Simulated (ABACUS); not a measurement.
**Band-structure run, with input and output: Mg**

The run: band-structure run of Mg (P6₃/mmc, 2 atoms in the cell). Method and program: Kohn-Sham DFT of a periodic cell, PBEsol, SPMS ONCV 1.0 PBE, no spin polarisation (ABACUS 3.10.1).

The structure derives from an entry of the Crystallography Open Database. It belongs to a series of runs on one base structure; here: bands on the converged density.

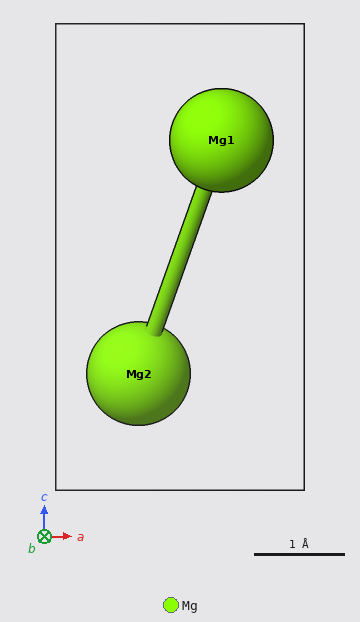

*The structure (ball-and-stick view of the cell of the calculation, along the b axis; atoms are numbered from 1 in the order of the input).*

## Input
```
INPUT_PARAMETERS
suffix              Mg
calculation         nscf
basis_type          pw
pseudo_dir          ./
symmetry            -1
dft_functional      pbesol
ecutwfc             84.0
pseudo_rcut         10
nspin               1
nbands              20
ks_solver           dav
smearing_method     fd
smearing_sigma      0.00367493
scf_thr             1e-08
scf_nmax            100
mixing_type         broyden
mixing_beta         0.7
init_chg            file
pw_diag_thr         1e-07
out_band            1
kpar                4
```

## File STRU
```
ATOMIC_SPECIES
Mg 24.3050 12_Mg_10_1.9_2.0_pbe_v1.0.upf

LATTICE_CONSTANT
1.8897261246

LATTICE_VECTORS
3.2093000000 0.0000000000 0.0000000000
-1.6046500000 2.7793353284 0.0000000000
0.0000000000 0.0000000000 5.2103000000

ATOMIC_POSITIONS
Direct

Mg
0.0
2
0.6666666667 0.3333333333 0.7500000000 1 1 1
0.3333333333 0.6666666667 0.2500000000 1 1 1
```

## File KPT
```
K_POINTS
12
Line
0.00000000 0.00000000 0.00000000 10 // G
0.50000000 0.00000000 0.00000000 10 // M
0.33333333 0.33333333 0.00000000 10 // K
0.00000000 0.00000000 0.00000000 10 // G
0.00000000 0.00000000 0.50000000 10 // A
0.50000000 0.00000000 0.50000000 10 // L
0.33333333 0.33333333 0.50000000 10 // H
0.00000000 0.00000000 0.50000000 1 // A
0.50000000 0.00000000 0.50000000 10 // L
0.50000000 0.00000000 0.00000000 1 // M
0.33333333 0.33333333 0.00000000 10 // K
0.33333333 0.33333333 0.50000000 1 // H
```

Machine: 4 threads of Intel Xeon (Sapphire Rapids), 16 GiB of memory available, shared host.

Command:
```bash
OMP_NUM_THREADS=1 mpirun -np 4 abacus > log
```

## The program's output
```
ABACUS v3.10.1

               Atomic-orbital Based Ab-initio Computation at UStc

 ------------------------------------------------------------------------------------

 READING GENERAL INFORMATION
                           global_out_dir = OUT.Mg/
                           global_in_card = INPUT
                               pseudo_dir = ./
                              orbital_dir =
                                    DSIZE = 4
                                    GSIZE = 1

 READING UNITCELL INFORMATION
                                    ntype = 1
                  lattice constant (Bohr) = 1.88973
              lattice constant (Angstrom) = 1

 READING ATOM TYPE 1
                               atom label = Mg
                      L=0, number of zeta = 1
                      L=1, number of zeta = 1
                      L=2, number of zeta = 1
             number of atom for this type = 2

                        TOTAL ATOM NUMBER = 2
DIRECT COORDINATES
    atom                   x                   y                   z     mag                  vx                  vy                  vz
taud_Mg1            0.6666666667        0.3333333333        0.7500000000  0.0000        0.0000000000        0.0000000000        0.0000000000
taud_Mg2            0.3333333333        0.6666666667        0.2500000000  0.0000        0.0000000000        0.0000000000        0.0000000000

                          Volume (Bohr^3) = 313.625
                             Volume (A^3) = 46.4744

 Lattice vectors: (Cartesian coordinate: in unit of a_0)
              +3.2093                  +0                  +0
             -1.60465            +2.77934                  +0
                   +0                  +0             +5.2103
 Reciprocal vectors: (Cartesian coordinate: in unit of 2 pi/a_0)
            +0.311594           +0.179899                  -0
                   -0           +0.359798                  -0
                   +0                  -0           +0.191928
 The esolver type has been set to : ksdft_pw

                PAO radial cut off (Bohr) = 10

 Read in pseudopotential file is 12_Mg_10_1.9_2.0_pbe_v1.0.upf
                     pseudopotential type = NC
          exchange-correlation functional = PBE
                 nonlocal core correction = 0
                        valence electrons = 10
                                     lmax = 1
                           number of zeta = 3
                     number of projectors = 4
                           L of projector = 0
                           L of projector = 0
                           L of projector = 1
                           L of projector = 1
 XC functional updated to : pbesol
          exchange-correlation functional = PBESOL
     initial pseudo atomic orbital number = 10

 SETUP THE ELECTRONS NUMBER
            electron number of element Mg = 10
      total electron number of element Mg = 20
            AUTOSET number of electrons:  = 20
                           occupied bands = 10
                                   NBANDS = 20
                                   NLOCAL = 18

%%%%%%%%%%%%%%%%%%%%%%%%%%%%%%%%%%%%%%%%%%%%%%%%%%%%%%%%%%%%%%%%%%%%%%%%%%%%%%%%%%%%%%%%%%%%%%%%%%%%%%%%%%
 Warning: the number of valence electrons in pseudopotential > 2 for Mg: [Ne] 3s2
 Pseudopotentials with additional electrons can yield (more) accurate outcomes, but may be less efficient.
 If you're confident that your chosen pseudopotential is appropriate, you can safely ignore this warning.
%%%%%%%%%%%%%%%%%%%%%%%%%%%%%%%%%%%%%%%%%%%%%%%%%%%%%%%%%%%%%%%%%%%%%%%%%%%%%%%%%%%%%%%%%%%%%%%%%%%%%%%%%%

 SETUP THE PLANE WAVE BASIS
 energy cutoff for charge/potential (unit:Ry) = 336
            fft grid for charge/potential = [ 36, 36, 60 ]
                        fft grid division = [ 1, 1, 1 ]
        big fft grid for charge/potential = [ 36, 36, 60 ]
                                     nbxx = 77760
                                     nrxx = 77760

 SETUP PLANE WAVES FOR CHARGE/POTENTIAL
                    number of plane waves = 32559
                         number of sticks = 847

 PARALLEL PW FOR CHARGE/POTENTIAL
     PROC   COLUMNS(POT)             PW
        1            847          32559
 --------------- sum -------------------
        1            847          32559
                            number of |g| = 1560
                                  max |g| = 30.3858
                                  min |g| = 0

----------- Double Check Mixing Parameters Begin ------------
mixing_type: broyden
mixing_beta: 0.7
mixing_gg0: 1
mixing_gg0_min: 0.1
mixing_ndim: 8
----------- Double Check Mixing Parameters End ------------

 SETUP K-POINTS
                                    nspin = 1
                                   nkstot = 93
K-POINTS DIRECT COORDINATES
 KPOINTS    DIRECT_X    DIRECT_Y    DIRECT_Z  WEIGHT
       1  0.00000000  0.00000000  0.00000000  1.0000
       2  0.05000000  0.00000000  0.00000000  1.0000
       3  0.10000000  0.00000000  0.00000000  1.0000
       4  0.15000000  0.00000000  0.00000000  1.0000
       5  0.20000000  0.00000000  0.00000000  1.0000
       6  0.25000000  0.00000000  0.00000000  1.0000
       7  0.30000000  0.00000000  0.00000000  1.0000
       8  0.35000000  0.00000000  0.00000000  1.0000
       9  0.40000000  0.00000000  0.00000000  1.0000
      10  0.45000000  0.00000000  0.00000000  1.0000
      11  0.50000000  0.00000000  0.00000000  1.0000
      12  0.48333333  0.03333333  0.00000000  1.0000
      13  0.46666667  0.06666667  0.00000000  1.0000
      14  0.45000000  0.10000000  0.00000000  1.0000
      15  0.43333333  0.13333333  0.00000000  1.0000
      16  0.41666666  0.16666666  0.00000000  1.0000
      17  0.40000000  0.20000000  0.00000000  1.0000
      18  0.38333333  0.23333333  0.00000000  1.0000
      19  0.36666666  0.26666666  0.00000000  1.0000
      20  0.35000000  0.30000000  0.00000000  1.0000
      21  0.33333333  0.33333333  0.00000000  1.0000
      22  0.30000000  0.30000000  0.00000000  1.0000
      23  0.26666666  0.26666666  0.00000000  1.0000
      24  0.23333333  0.23333333  0.00000000  1.0000
      25  0.20000000  0.20000000  0.00000000  1.0000
      26  0.16666666  0.16666666  0.00000000  1.0000
      27  0.13333333  0.13333333  0.00000000  1.0000
      28  0.10000000  0.10000000  0.00000000  1.0000
      29  0.06666667  0.06666667  0.00000000  1.0000
      30  0.03333333  0.03333333  0.00000000  1.0000
[... 63 further k points ...]

           k-point number in this process = 24
       minimum distributed K point number = 23

[... K-POINTS CARTESIAN COORDINATES: 24 rows ...]

[... K-POINTS DIRECT COORDINATES: 24 rows ...]

 SETUP PLANE WAVES FOR WAVE FUNCTIONS
     energy cutoff for wavefunc (unit:Ry) = 84
              fft grid for wave functions = [ 36, 36, 60 ]
                    number of plane waves = 5119
                         number of sticks = 253

 PARALLEL PW FOR WAVE FUNCTIONS
     PROC   COLUMNS(POT)             PW
        1            253           5119
 --------------- sum -------------------
        1            253           5119

 SETUP NONLOCAL PSEUDOPOTENTIALS IN PLANE WAVE BASIS
 Mg non-local projectors:
 projector 1 L=0
 projector 2 L=0
 projector 3 L=1
 projector 4 L=1
      TOTAL NUMBER OF NONLOCAL PROJECTORS = 16

 Init Non-Local PseudoPotential table :
 Init Non-Local-Pseudopotential done.

                                     npwx = 4100

 Make real space PAO into reciprocal space.
       max mesh points in Pseudopotential = 1001
     dq(describe PAO in reciprocal space) = 0.01
                                    max q = 1104

 number of pseudo atomic orbitals for Mg is 3
WARNING: norm of atomic wavefunction # 3 of atomic type Mg is 0.9998, renormalized

 -------------------------------------------
 NONSELF-CONSISTENT
 -------------------------------------------
                                 init_chg = file
 try to read charge from file
 Read in the charge density: OUT.Mg//Mg-CHARGE-DENSITY.restart

 PW ALGORITHM --------------- ION=   1  ELEC=   1--------------------------------
 k(1/93) Iter steps (avg)=20 threshold=1e-07
 k(2/93) Iter steps (avg)=21 threshold=1e-07
 k(3/93) Iter steps (avg)=42 threshold=1e-07
 k(4/93) Iter steps (avg)=18 threshold=1e-07
 k(5/93) Iter steps (avg)=18 threshold=1e-07
 k(6/93) Iter steps (avg)=15 threshold=1e-07
 k(7/93) Iter steps (avg)=15 threshold=1e-07
 k(8/93) Iter steps (avg)=13 threshold=1e-07

 k(9/93) Iter steps (avg)=12 threshold=1e-07
 k(10/93) Iter steps (avg)=12 threshold=1e-07
 k(11/93) Iter steps (avg)=12 threshold=1e-07
 k(12/93) Iter steps (avg)=12 threshold=1e-07
 k(13/93) Iter steps (avg)=13 threshold=1e-07
 k(14/93) Iter steps (avg)=15 threshold=1e-07
 k(15/93) Iter steps (avg)=16 threshold=1e-07
 k(16/93) Iter steps (avg)=20 threshold=1e-07
 k(17/93) Iter steps (avg)=23 threshold=1e-07
 k(18/93) Iter steps (avg)=29 threshold=1e-07
 k(19/93) Iter steps (avg)=23 threshold=1e-07
 k(20/93) Iter steps (avg)=19 threshold=1e-07
 k(21/93) Iter steps (avg)=19 threshold=1e-07
 k(22/93) Iter steps (avg)=26 threshold=1e-07
 k(23/93) Iter steps (avg)=23 threshold=1e-07
 k(24/93) Iter steps (avg)=23 threshold=1e-07
[... levels at 24 k points of this process ...]

 Density error is 0.00000000000
                          Error Threshold = 1.00000000000e-07
----------------------------------------------------------
     Energy           Rydberg                 eV
----------------------------------------------------------
 E_KohnSham     -223.6094582115      -3042.3627583694
 E_KS(sigma->0) -223.6088713393      -3042.3547735638
 E_Harris       -223.6094582115      -3042.3627583694
 E_band         -52.0707599152       -708.4590340366
 E_one_elec     -161.0464397580      -2191.1492233231
 E_Hartree      73.1778278815        995.6354264516
 E_xc           -28.6233493741       -389.4406473329
 E_Ewald        -107.1163232165      -1457.3923445538
 E_entropy(-TS) -0.0011737444        -0.0159696112
 E_descf        0.0000000000         0.0000000000
 E_exx          0.0000000000         0.0000000000
 E_Fermi        0.4030229070         5.4834079591
----------------------------------------------------------

 charge density convergence is achieved
 final etot is -3042.3627584 eV
 EFERMI = 5.4834079591 eV

 STATE ENERGY(eV) AND OCCUPATIONS    NSPIN == 1
 1/24 kpoint (Cartesian) = 0.0000 0.0000 0.0000 (4031 pws)
       1       -70.0444      0.0215054
       2       -70.0416      0.0215054
       3       -36.7960      0.0215054
       4       -36.7646      0.0215054
       5       -36.7606      0.0215054
       6       -36.7606      0.0215054
       7       -36.7559      0.0215054
       8       -36.7559      0.0215054
       9       -1.07872      0.0215054
      10        4.14312      0.0215054
      11        4.56790      0.0215054
      12        16.6815        0.00000
      13        16.6815        0.00000
      14        16.7838        0.00000
      15        16.7838        0.00000
      16        17.5659        0.00000
      17        19.1333        0.00000
      18        20.2172        0.00000
      19        20.2666        0.00000
      20        20.8223        0.00000

 2/24 kpoint (Cartesian) = 0.015580 0.0089950 0.0000 (4043 pws)
       1       -70.0443      0.0215054
       2       -70.0415      0.0215054
       3       -36.7957      0.0215054
       4       -36.7647      0.0215054
       5       -36.7612      0.0215054
       6       -36.7608      0.0215054
       7       -36.7565      0.0215054
       8       -36.7560      0.0215054
       9       -1.02969      0.0215054
      10        4.18767      0.0215054
      11        4.61563      0.0215054
      12        15.4268    9.22350e-89
      13        15.9525        0.00000
      14        16.6984        0.00000
      15        17.5835        0.00000
      16        18.1564        0.00000
      17        19.7022        0.00000
      18        19.9946        0.00000
      19        20.2635        0.00000
      20        20.3661        0.00000

 3/24 kpoint (Cartesian) = 0.031159 0.017990 0.0000 (4057 pws)
       1       -70.0441      0.0215054
       2       -70.0415      0.0215054
       3       -36.7950      0.0215054
       4       -36.7650      0.0215054
       5       -36.7628      0.0215054
       6       -36.7613      0.0215054
       7       -36.7581      0.0215054
       8       -36.7563      0.0215054
       9      -0.882785      0.0215054
      10        4.32135      0.0215054
      11        4.75823      0.0215054
      12        13.9004    1.67122e-75
      13        15.2540    2.92842e-87
      14        16.0524        0.00000
      15        18.4491        0.00000
      16        18.4643        0.00000
      17        18.5756        0.00000
      18        19.6318        0.00000
      19        19.8528        0.00000
      20        20.2984        0.00000

 4/24 kpoint (Cartesian) = 0.046739 0.026985 0.0000 (4067 pws)
       1       -70.0439      0.0215054
       2       -70.0413      0.0215054
       3       -36.7939      0.0215054
       4       -36.7655      0.0215054
       5       -36.7653      0.0215054
       6       -36.7621      0.0215054
       7       -36.7607      0.0215054
       8       -36.7568      0.0215054
       9      -0.638505      0.0215054
      10        4.54427      0.0215054
      11        4.99376      0.0215042
      12        12.3914    2.13877e-62
      13        14.6368    6.71792e-82
      14        15.3257    6.96727e-88
      15        17.0902        0.00000
      16        17.8118        0.00000
      17        19.0943        0.00000
      18        19.2127        0.00000
      19        19.4149        0.00000
      20        20.1846        0.00000

 5/24 kpoint (Cartesian) = 0.062319 0.035980 0.0000 (4075 pws)
       1       -70.0435      0.0215054
       2       -70.0412      0.0215054
       3       -36.7923      0.0215054
       4       -36.7684      0.0215054
       5       -36.7663      0.0215054
       6       -36.7639      0.0215054
       7       -36.7631      0.0215054
       8       -36.7574      0.0215054
       9      -0.297683      0.0215054
      10        4.85659      0.0215053
      11        5.31805      0.0207457
      12        10.9443    7.93944e-50
      13        14.1022    2.95620e-77
      14        14.5743    2.34225e-81
      15        15.6425        0.00000
      16        16.8237        0.00000
      17        18.6320        0.00000
      18        18.9611        0.00000
      19        19.4414        0.00000
      20        20.2996        0.00000

 6/24 kpoint (Cartesian) = 0.077899 0.044975 0.0000 (4065 pws)
       1       -70.0431      0.0215054
       2       -70.0411      0.0215054
       3       -36.7905      0.0215054
       4       -36.7719      0.0215054
       5       -36.7675      0.0215054
       6       -36.7672      0.0215054
       7       -36.7642      0.0215054
       8       -36.7580      0.0215054
       9       0.138551      0.0215054
      10        5.25851      0.0212686
      11        5.72130    0.000183018
      12        9.58021    5.60012e-38
      13        13.6504    2.48484e-73
      14        13.7821    1.78418e-74
      15        14.2626    1.19633e-78
      16        15.9074        0.00000
      17        18.1301        0.00000
      18        18.6356        0.00000
      19        19.4066        0.00000
      20        19.8216        0.00000

[... levels at 18 further k points ...]

 --------------------------------------------
 !FINAL_ETOT_IS -3042.362758369438 eV
 --------------------------------------------

 Output bands in file: OUT.Mg/BANDS_1.dat
```

## Results in brief

```tsv
quantity	value
outcome	converged
space group (tolerance 0.01 Å)	P6₃/mmc (194)
electrons treated	20
Fermi energy of the self-consistent step	5.789 eV
wall time	10 s (CPU time 40 s)
peak memory	0.44 GiB
```
